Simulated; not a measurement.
# SrHfO₃: Seebeck coefficient, conductivity and power factor with holes

SrHfO₃, orthorhombic, space group Imma (No. 74); a = 5.768 Å, b = 8.099 Å and c = 5.786 Å, at 300 K. Bands from the unnamed code (r²SCAN, 8 × 8 × 8 k-points) were interpolated to a fine mesh. The Boltzmann equation is solved for rigid bands with a constant relaxation time τ. The cell was relaxed with PBEsol.

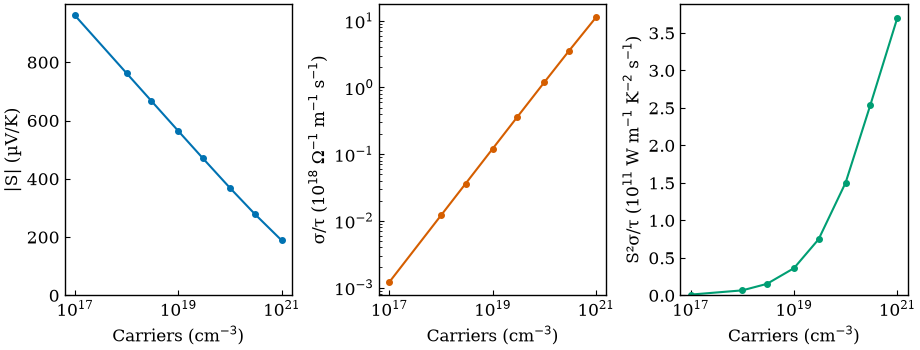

More holes conduct better but lower |S|; S²σ weighs the two. Here S²σ/τ still rises at 10²¹ cm⁻³, the heaviest doping shown, where |S| is 189 µV/K. To turn this into a power factor one needs τ, which these bands don't give: with τ = 10 fs it would be 37 µW cm⁻¹ K⁻². A crystal with so wide a gap can hardly be doped like this; the curves show what its bands alone would give. Holes in wide-gap oxides tend to be trapped, so they may not conduct in bands at all. Spin–orbit coupling is left out; it would split the bands at the edges, which can change the curves for holes most. Whether SrHfO₃ takes this structure at room conditions isn't tested here.

Values given without a source come from calculations.

Measured cost of this study's runs, whether or not they are used above (unnamed code, r2SCAN, SrHfO3, 10 atoms, k-mesh 6×6×6, cutoff 600 eV), all on 4 threads of Arm Neoverse V2, shared host:

| run | dense mesh | wall time |
| --- | --- | --- |
| SCF | – | 23 s |
| SCF, dense-mesh levels and bands, from a saved state | 8×8×8 | 46 s |
| SCF and states at listed k-points, from a saved state | – | 55 s |

Each time is that of one step. Some steps read the files of earlier runs, which need not all be listed here.
